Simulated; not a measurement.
# NbC: vibrational heat capacity

Niobocarbide (NbC) in the cubic space group Fm3̄m, a = 4.450 Å. The phonons behind the curve were computed with PBEsol by density-functional perturbation theory on 4 × 4 × 4 wavevectors (a plane-wave cutoff of 420 eV and 16 × 16 × 16 k-points), at the computed lattice constants.

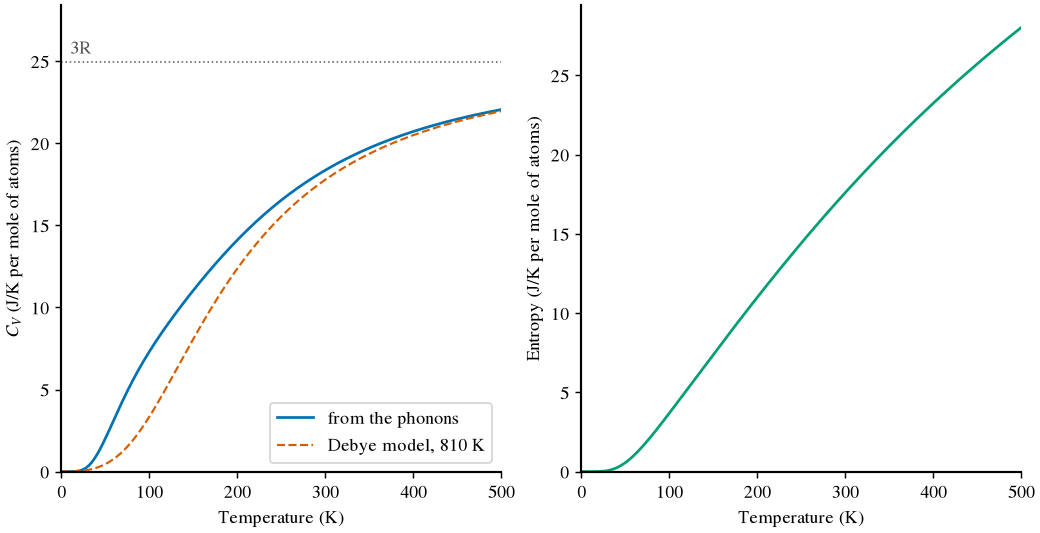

At 300 K the heat capacity is 18.4 J/K per mole of atoms, 74 % of the classical 3R = 24.9. It passes half of the classical value at 172 K. The highest phonon frequency is 653 cm⁻¹, which corresponds to 939 K: far below that temperature the stiffest modes are hardly excited. The dashed line is a Debye model with 810 K, taken from the second moment of the spectrum. It departs most near 100 K, where it is 4.0 J/K lower than the sum over the computed modes. The vibrational entropy at 300 K is 17.6 J/K per mole of atoms. All of this is harmonic, at constant volume.

Measured cost: 3.6 min on 4 threads of Arm Neoverse V2, shared host (DFPT phonons, PBEsol, NbC, 2 atoms, k-mesh 16×16×16, cutoff 420 eV, q-mesh 4×4×4).
